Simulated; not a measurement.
# Exchange in KNiF₃, computed in two ways

KNiF₃, cubic, space group Pm3̄m (No. 221), a = 4.000 Å. Both sets of couplings belong to the same antiferromagnetic state, computed with PBEsol+U (a plane-wave cutoff of 420 eV and 4 × 8 × 8 k-points for the magnetic cell of 10 atoms), with U = 6 eV on Ni d. One comes from small turns of the moments, whose directions were held while everything else could respond; the other from the magnetic force theorem: the moments turn rigidly by small angles and nothing else responds. Energies follow E = −Σ J(ij) e(i)·e(j) with each pair counted twice, so J > 0 favours parallel moments.

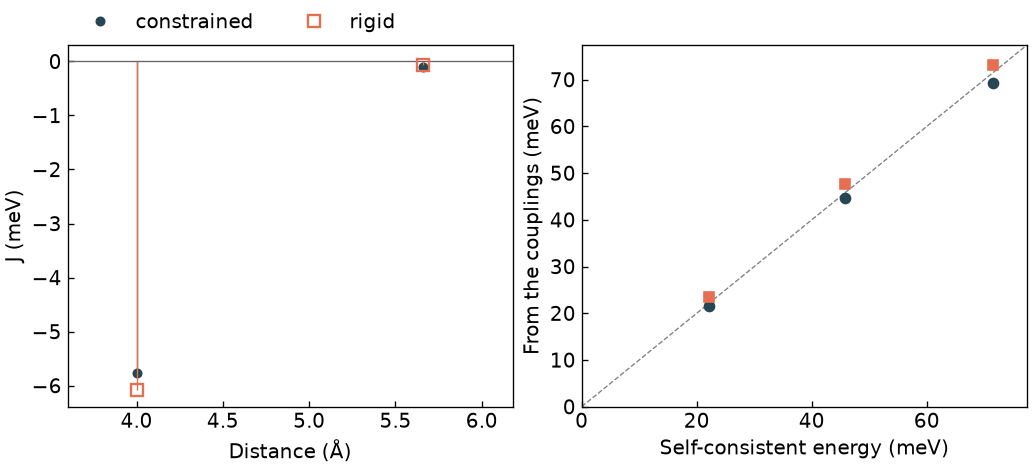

At 4.00 Å, where coupling is strongest, J is −5.77 meV with constrained and −6.09 meV with rigid moments. The second plot sets the energies of three other collinear orders, as the couplings predict them, against self-consistent runs (all per magnetic atom and from this state). The constrained set is off by 2.32 meV at most, the rigid one by 1.96 meV, and neither is better throughout. Rigid moments are the cheaper approximation; they can miss the size of a coupling and at times its sign. The measured Néel temperature is about 245 K (arXiv:2110.13026).

What the underlying runs cost (PBEsol+U, spin-polarised, KNiF3, cutoff 420 eV), all on 8 threads of Arm Neoverse V2, shared host:

| run | atoms | k-mesh | runs | wall time |
| --- | --- | --- | --- | --- |
| SCF | 5 | 8×8×8 | 1 | 4.5 s |
| SCF | 10 | 8×8×4 | 1 | 5.9 s |
| SCF | 10 | 8×4×8 | 1 | 5.4 s |
| SCF, exchange couplings and bands, from a saved state | 10 | 4×8×8 | 2 | 14 to 89 s each |

Each time is that of one step. Some steps read the files of earlier runs, which need not all be listed here.
